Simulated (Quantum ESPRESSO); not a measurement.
# Collinear magnetic orders of KCo2Se2 with Quantum ESPRESSO

Wanted: the moments of KCo2Se2 and the energy of each order that was tried.

Main program and level: Quantum ESPRESSO 7.5; LDA with U = 3.5 eV on Co d (ortho-atomic projectors); plane waves with GBRV 1.5 LDA potentials, no spin-orbit coupling.

## 1. The structure

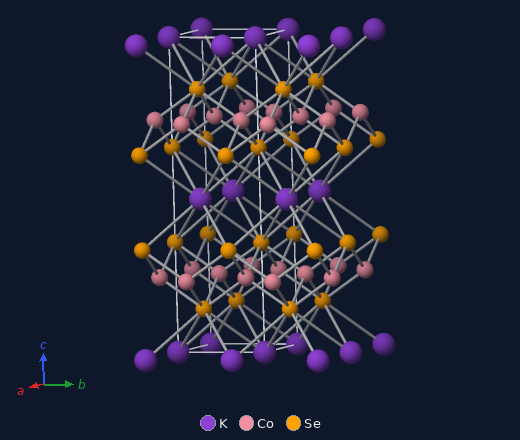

Start, viewed slightly off an axis; potassium purple, cobalt pink, selenium orange. 2×2×1 cells are drawn. This picture shows the conventional cell, with its axes. Some periodic images of atoms are drawn too.

The cell comes from Materials Project 2023-11-01, a database of computed structures, and need not be the stable phase.

## 2. Run 1, typed as ferro ++

The signs are those of the starting moments on the seeded atoms, the atoms that are given a moment.

pw.in

```
&CONTROL
  calculation = 'scf'
  prefix = 'pwscf'
  outdir = './tmp'
  pseudo_dir = './pseudo'
  disk_io = 'nowf'
/
&SYSTEM
  ibrav = 0
  celldm(1) = 8
  nat = 5
  ntyp = 3
  ecutwfc = 40
  ecutrho = 280
  nbnd = 40
  occupations = 'smearing'
  smearing = 'fd'
  degauss = 0.00734986
  nspin = 2
  starting_magnetization(1) = 0
  starting_magnetization(2) = 0.1765
  starting_magnetization(3) = 0
/
&ELECTRONS
  conv_thr = 1d-08
  electron_maxstep = 150
  mixing_beta = 0.3
/
ATOMIC_SPECIES
K      39.0983 k_lda_v1.4.uspp.F.UPF
Co     58.9332 co_lda_v1.2.uspp.F.UPF
Se     78.9710 se_lda_v1.uspp.F.UPF
CELL_PARAMETERS alat
  -0.4603387012534    0.4603387012534    1.5756229346634
   0.4603387012534   -0.4603387012534    1.5756229346634
   0.4603387012534    0.4603387012534   -1.5756229346634
ATOMIC_POSITIONS crystal
K       0.0000000000    0.0000000000    0.0000000000
Co      0.2500000000    0.7500000000    0.5000000000
Co      0.7500000000    0.2500000000    0.5000000000
Se      0.3490740000    0.3490740000    0.0000000000
Se      0.6509260000    0.6509260000    0.0000000000
K_POINTS automatic
8 8 8 0 0 0
HUBBARD {ortho-atomic}
U Co-3d 3.5000
```

Started as:

```
OMP_NUM_THREADS=1 mpirun -n 4 pw.x -nk 4 -in pw.in > pw.out
```

Output:

```text
Program PWSCF v.7.5 starts

     Message from routine setup:
     using ibrav=0 with symmetry is DISCOURAGED, use correct ibrav instead

     K-points division:     npool     =       4
     Subspace diagonalization in iterative solution of the eigenvalue problem:

     G-vector sticks info
     --------------------
     sticks:   dense  smooth     PW     G-vecs:    dense   smooth      PW
     Sum        2921    1671    599                54131    23407    4983

     Using Slab Decomposition

     bravais-lattice index     =            0
     lattice parameter (alat)  =       8.0000  a.u.
     unit-cell volume          =     683.8128 (a.u.)^3
     number of atoms/cell      =            5
     number of atomic types    =            3
     number of electrons       =        55.00
     number of Kohn-Sham states=           40
     kinetic-energy cutoff     =      40.0000  Ry
     charge density cutoff     =     280.0000  Ry
     scf convergence threshold =      1.0E-08
     mixing beta               =       0.3000
     number of iterations used =            8  plain     mixing
     Exchange-correlation= SLA  PZ   NOGX NOGC
                           (   1   1   0   0   0   0   0)
     Hubbard projectors: ortho-atomic
     Hubbard parameters of DFT+U (Dudarev formulation) in eV:
     U(Co-3d) =  3.5000

     Internal variables: lda_plus_u =T, lda_plus_u_kind = 0

     Internal variables: orbital_resolved =F, hub_pot_fix =F, apply_U = F

     celldm(1)=   8.000000  celldm(2)=   0.000000  celldm(3)=   0.000000
     celldm(4)=   0.000000  celldm(5)=   0.000000  celldm(6)=   0.000000

     crystal axes: (cart. coord. in units of alat)
               a(1) = (  -0.460339   0.460339   1.575623 )
               a(2) = (   0.460339  -0.460339   1.575623 )
               a(3) = (   0.460339   0.460339  -1.575623 )

     reciprocal axes: (cart. coord. in units 2 pi/alat)
               b(1) = (  0.000000  1.086157  0.317335 )
               b(2) = (  1.086157  0.000000  0.317335 )
               b(3) = (  1.086157  1.086157  0.000000 )

     PseudoPot. # 1 for K  read from file:
     k_lda_v1.4.uspp.F.UPF
     Pseudo is Ultrasoft + core correction, Zval =  9.0
     Generated by new atomic code, or converted to UPF format
     Using radial grid of  841 points,  6 beta functions with:
                l(1) =   0
                l(2) =   0
                l(3) =   1
                l(4) =   1
                l(5) =   2
                l(6) =   2
     Q(r) pseudized with  6 coefficients,  rinner =    1.500   1.500   1.500
                                                       1.500   1.500

     PseudoPot. # 2 for Co read from file:
     co_lda_v1.2.uspp.F.UPF
     Pseudo is Ultrasoft + core correction, Zval = 17.0
     Generated by new atomic code, or converted to UPF format
     Using radial grid of  863 points,  6 beta functions with:
                l(1) =   0
                l(2) =   0
                l(3) =   1
                l(4) =   1
                l(5) =   2
                l(6) =   2
     Q(r) pseudized with  8 coefficients,  rinner =    1.200   1.200   1.200
                                                       1.200   1.200

     PseudoPot. # 3 for Se read from file:
     se_lda_v1.uspp.F.UPF
     Pseudo is Ultrasoft + core correction, Zval =  6.0
     Generated by new atomic code, or converted to UPF format
     Using radial grid of  877 points,  6 beta functions with:
                l(1) =   0
                l(2) =   0
                l(3) =   1
                l(4) =   1
                l(5) =   2
                l(6) =   2
     Q(r) pseudized with  8 coefficients,  rinner =    1.300   1.300   1.300
                                                       1.300   1.300

     atomic species   valence    mass     pseudopotential
     K                 9.00    39.09830     K ( 1.00)
     Co               17.00    58.93320     Co( 1.00)
     Se                6.00    78.97100     Se( 1.00)

     Starting magnetic structure
     atomic species   magnetization
     K               0.000
     Co              0.176
     Se              0.000

     16 Sym. Ops., with inversion, found

   Cartesian axes

     site n.     atom                  positions (alat units)
         1        K      tau(   1) = (   0.0000000   0.0000000   0.0000000  )
         2        Co     tau(   2) = (   0.4603387  -0.0000000   0.7878115  )
         3        Co     tau(   3) = (  -0.0000000   0.4603387   0.7878115  )
         4        Se     tau(   4) = (   0.0000000   0.0000000   1.1000180  )
         5        Se     tau(   5) = (   0.0000000   0.0000000   2.0512279  )

     number of k points=    59  Fermi-Dirac smearing, width (Ry)=  0.0073
                       cart. coord. in units 2pi/alat
        k(    1) = (   0.0000000   0.0000000   0.0000000), wk =   0.0019531
        k(    2) = (   0.1357696   0.1357696   0.0000000), wk =   0.0078125
        k(    3) = (   0.2715392   0.2715392   0.0000000), wk =   0.0078125
        k(    4) = (   0.4073088   0.4073088   0.0000000), wk =   0.0078125
        k(    5) = (  -0.5430784  -0.5430784   0.0000000), wk =   0.0039062
        [... 54 further k-points ...]

     Dense  grid:    54131 G-vectors     FFT dimensions: (  75,  75,  75)

     Smooth grid:    23407 G-vectors     FFT dimensions: (  60,  60,  60)

     Check: negative core charge=   -0.000015
     Generating pointlists ...
     new r_m :   0.3326 (alat units)  2.6606 (a.u.) for type    1
     new r_m :   0.2294 (alat units)  1.8355 (a.u.) for type    2
     new r_m :   0.2294 (alat units)  1.8355 (a.u.) for type    3

     Initial potential from superposition of free atoms

     starting charge      52.4971, renormalised to      55.0000

     STARTING HUBBARD OCCUPATIONS:

     =================== HUBBARD OCCUPATIONS ===================
     ------------------------ ATOM    2 ------------------------
     Tr[ns(  2)] (up, down, total) =   5.00000  2.00000  7.00000
     Atomic magnetic moment for atom   2 =   3.00000
     [... lines left out ...]
     ------------------------ ATOM    3 ------------------------
     Tr[ns(  3)] (up, down, total) =   5.00000  2.00000  7.00000
     Atomic magnetic moment for atom   3 =   3.00000
     [... lines left out ...]
     Number of occupied Hubbard levels =   14.0000

     Atomic wfc used for Hubbard projectors are orthogonalized

     Starting wfcs are   42 randomized atomic wfcs

     Self-consistent Calculation

     iteration #  1     ecut=    40.00 Ry     beta= 0.30
     Davidson diagonalization with overlap
     ethr =  1.00E-02,  avg # of iterations =  6.3

     =================== HUBBARD OCCUPATIONS ===================
     ------------------------ ATOM    2 ------------------------
     Tr[ns(  2)] (up, down, total) =   3.82354  0.90329  4.72683
     Atomic magnetic moment for atom   2 =   2.92025
     [... lines left out ...]
     ------------------------ ATOM    3 ------------------------
     Tr[ns(  3)] (up, down, total) =   3.82354  0.90329  4.72683
     Atomic magnetic moment for atom   3 =   2.92025
     [... lines left out ...]
     Number of occupied Hubbard levels =    9.4537

     total energy              =    -732.10600887 Ry
     estimated scf accuracy    <      22.21981228 Ry

     total magnetization       =     5.46 Bohr mag/cell
     absolute magnetization    =     6.09 Bohr mag/cell

     iteration #  2     ecut=    40.00 Ry     beta= 0.30
     Davidson diagonalization with overlap
     ethr =  1.00E-02,  avg # of iterations =  3.1

     total energy              =    -737.80181874 Ry
     estimated scf accuracy    <      28.44789984 Ry

     total magnetization       =     0.21 Bohr mag/cell
     absolute magnetization    =     0.44 Bohr mag/cell

     iteration #  3     ecut=    40.00 Ry     beta= 0.30
     Davidson diagonalization with overlap
     ethr =  1.00E-02,  avg # of iterations =  2.0

     total energy              =    -739.68780666 Ry
     estimated scf accuracy    <       0.67211945 Ry

     total magnetization       =     4.31 Bohr mag/cell
     absolute magnetization    =     4.37 Bohr mag/cell

     [... further iterations left out ...]

     iteration # 20     ecut=    40.00 Ry     beta= 0.30
     Davidson diagonalization with overlap
     ethr =  1.13E-10,  avg # of iterations =  2.3

     total energy              =    -739.83762215 Ry
     estimated scf accuracy    <       0.00000005 Ry

     total magnetization       =     4.60 Bohr mag/cell
     absolute magnetization    =     4.69 Bohr mag/cell

     iteration # 21     ecut=    40.00 Ry     beta= 0.30
     Davidson diagonalization with overlap
     ethr =  9.72E-11,  avg # of iterations =  2.8

     total energy              =    -739.83762206 Ry
     estimated scf accuracy    <       0.00000003 Ry

     total magnetization       =     4.60 Bohr mag/cell
     absolute magnetization    =     4.69 Bohr mag/cell

     iteration # 22     ecut=    40.00 Ry     beta= 0.30
     Davidson diagonalization with overlap
     ethr =  6.27E-11,  avg # of iterations =  4.6

     total energy              =    -739.83762239 Ry
     estimated scf accuracy    <       0.00000001 Ry

     total magnetization       =     4.60 Bohr mag/cell
     absolute magnetization    =     4.69 Bohr mag/cell

     iteration # 23     ecut=    40.00 Ry     beta= 0.30
     Davidson diagonalization with overlap
     ethr =  1.88E-11,  avg # of iterations =  3.6

     Magnetic moment per site  (integrated on atomic sphere of radius R)
     atom   1 (R=0.333)  charge=  8.0483  magn=  0.0284
     atom   2 (R=0.229)  charge= 15.3053  magn=  1.9878
     atom   3 (R=0.229)  charge= 15.3053  magn=  1.9878
     atom   4 (R=0.229)  charge=  3.4019  magn=  0.1292
     atom   5 (R=0.229)  charge=  3.4019  magn=  0.1292

     End of self-consistent calculation

     =================== HUBBARD OCCUPATIONS ===================
     ------------------------ ATOM    2 ------------------------
     Tr[ns(  2)] (up, down, total) =   4.85400  2.87437  7.72837
     Atomic magnetic moment for atom   2 =   1.97963
     [... lines left out ...]
     ------------------------ ATOM    3 ------------------------
     Tr[ns(  3)] (up, down, total) =   4.85400  2.87437  7.72837
     Atomic magnetic moment for atom   3 =   1.97963
     [... lines left out ...]
     Number of occupied Hubbard levels =   15.4567

     Number of k-points >= 100: set verbosity='high' to print the bands.

     the Fermi energy is     8.6654 ev

!    total energy              =    -739.83762246 Ry
     estimated scf accuracy    <          1.6E-09 Ry
     smearing contrib. (-TS)   =      -0.00900482 Ry
     internal energy E=F+TS    =    -739.82861764 Ry

     The total energy is F=E-TS. E is the sum of the following terms:
     one-electron contribution =    -659.34512302 Ry
     hartree contribution      =     350.14482549 Ry
     xc contribution           =    -132.36994441 Ry
     ewald contribution        =    -298.57658424 Ry
     Hubbard energy            =       0.31820854 Ry

     total magnetization       =     4.60 Bohr mag/cell
     absolute magnetization    =     4.69 Bohr mag/cell

     convergence has been achieved in  23 iterations

=------------------------------------------------------------------------------=
   JOB DONE.
=------------------------------------------------------------------------------=
```

Wall time 4 min (4 MPI ranks of Intel Xeon Platinum 8559C (Emerald Rapids), shared host); peak memory 0.9 GiB; 16 min of CPU time.

Spin moment in the atom's sphere by atom:

| atom | spin moment in the atom's sphere (μB) |
| --- | --- |
| K1 | 0.03 |
| Co2 | 1.99 |
| Co3 | 1.99 |
| Se4 | 0.13 |
| Se5 | 0.13 |

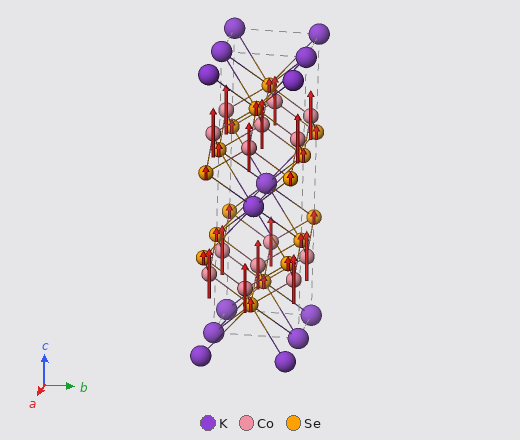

Spin moment in the atom's sphere as arrows, the longest 1.99 μB. Up and down stand for the sign. Arrows give size and sign along the axis of quantisation, drawn up and down the page. Each arrow also spans its atom, so small moments look longer than they are. 2×1×1 conventional cells are drawn. Some periodic images of atoms are drawn too.

This step gave:

```
smearing term TS       : 0.1225 eV
magnetization          : 4.598 μB
absolute magnetization : 4.689 μB
final state            : ferromagnetic
```

(Continued in part 2 of 2.)

[Logs and program files are shortened in this print: banners, set-up blocks, solver, clock and traceback lines can be left out without a mark of their own.]

[Logs are printed without paths, hosts, clocks, repeated set-up lines and the standing remarks that a program may print on its own settings, such as how far it seeks lower states.]

[Hosts, paths, dates, database ids (printed as entryN), source tags and the programs' standing remarks are cut or masked in the printed files.]

[Where a cell is said to come from a database of computed structures, the database is the Materials Project.]
